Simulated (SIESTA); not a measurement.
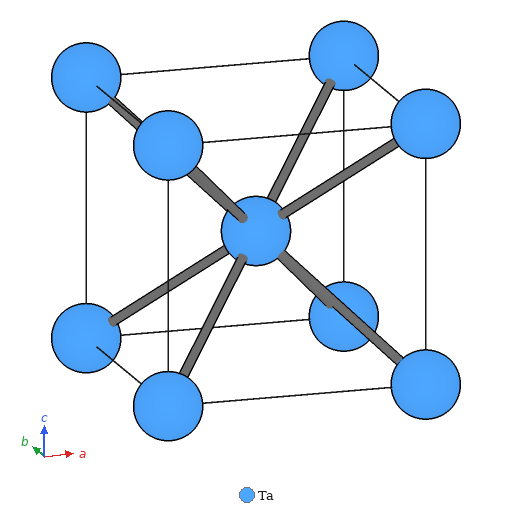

System: Ta, space group Im-3m (No. 229). The picture shows the conventional cell.

Input of the run:
```
from ase import Atoms
from ase.calculators.siesta import Siesta
from ase.units import Ry, GPa
from ase.calculators.mixing import SumCalculator
from dftd3.ase import DFTD3
from ase.eos import EquationOfState

atoms = Atoms(
    ['Ta'],
    cell=[
        [-1.65128, 1.65128, 1.65128],
        [1.65128, -1.65128, 1.65128],
        [1.65128, 1.65128, -1.65128],
    ],
    scaled_positions=[
        [0.0, 0.0, 0.0],
    ],
    pbc=True,
)

fdf = {
    'SCFMustConverge': False,
    'OccupationFunction': 'FD',
    'ElectronicTemperature': '0.05 eV',
    'MaxSCFIterations': '120',
    'SCF.Mixer.Method': 'Pulay',
    'SCF.Mixer.Weight': '0.25',
    'SCF.Mixer.History': '8',
    'SCF.DM.Tolerance': '5.0e-05',
    'SCF.H.Tolerance': '1.0e-03 eV',
    'WriteForces': 'true',
    'Charge.Mulliken': 'end',
}
calc = Siesta(
    label="Ta",
    command="siesta < PREFIX.fdf > PREFIX.out",
    pseudo_path="pseudos",
    pseudo_qualifier="",
    xc=('GGA', 'PBE'),
    basis_set="DZP",
    mesh_cutoff=800 * Ry,
    energy_shift=0.002 * Ry,
    kpts=[11, 11, 11],
    spin="non-polarized",
    fdf_arguments=fdf,
)
disp = DFTD3(method="PBE", damping="d3bj")
atoms.calc = SumCalculator([calc, disp])

cell0 = atoms.cell.copy()
volumes, energies = [], []
for x in [0.94, 0.96, 0.98, 1.0, 1.02, 1.04, 1.06]:
    atoms.set_cell(cell0 * x ** (1 / 3), scale_atoms=True)
    volumes.append(atoms.get_volume() / len(atoms))
    energies.append((calc.get_potential_energy(atoms, force_consistent=True) + disp.get_potential_energy(atoms)) / len(atoms))
    print(f"V = {volumes[-1]:.5f} A^3/atom   F = {energies[-1]:.6f} eV/atom", flush=True)
v0, e0, b0 = EquationOfState(volumes, energies, eos="birchmurnaghan").fit()
print(f"v0 = {v0:.4f} A^3/atom, e0 = {e0:.5f} eV/atom, B0 = {b0 / GPa:.1f} GPa")
```

Command:
```bash
python run.py
```

Computed with SIESTA 5.4.2: DFT in numerical atomic orbitals with pseudopotentials, no spin polarisation; energies at scaled volumes of the given cell, shape and fractions fixed, counted from the fit's minimum, third-order Birch-Murnaghan fit. Level: PBE with D3(BJ).

k mesh 11×11×11; occupations Fermi–Dirac; smearing width 0.05 eV; potentials PseudoDojo 0.4 standard, converted to PSML; program settings basis DZP, mesh cutoff 800 Ry.

What does the calculation give for the energy against volume? The volume takes the values 16.93, 17.29, 17.65, 18.01, 18.37, 18.73, 19.09 Å³/atom.

A third-order Birch–Murnaghan fit gives V0 = 17.79 Å³/atom, B0 = 227 GPa and B′ = 4.2. The energy is 32.09 meV/atom at volume 16.93 Å³/atom and 59.78 meV/atom at 19.09 Å³/atom; the lowest computed point is at volume 17.65 Å³/atom (0.81 meV/atom), in a single well.

```csv
volume (Å³/atom),energy (meV/atom)
16.93,32.09
17.29,10.36
17.65,0.81
18.01,1.98
18.37,12.69
18.73,32.37
19.09,59.78
```

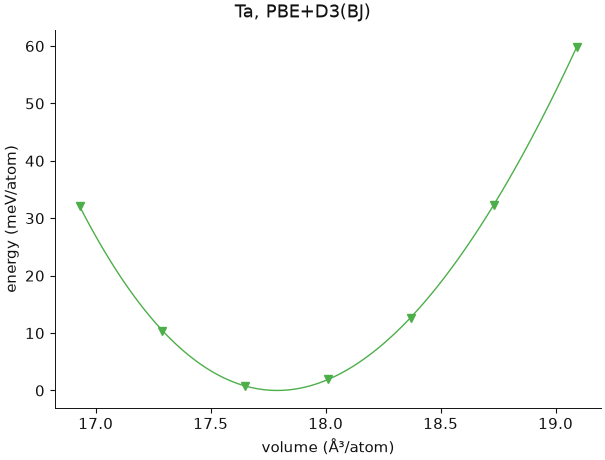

Keep in mind: short basis over semicore shells.

The PBE+D3(BJ) equation of state behind this needed 8.6 min of wall time on one thread of Intel Xeon at 2.5 GHz (Skylake/Cascade Lake). The host was shared, so the time is rough.
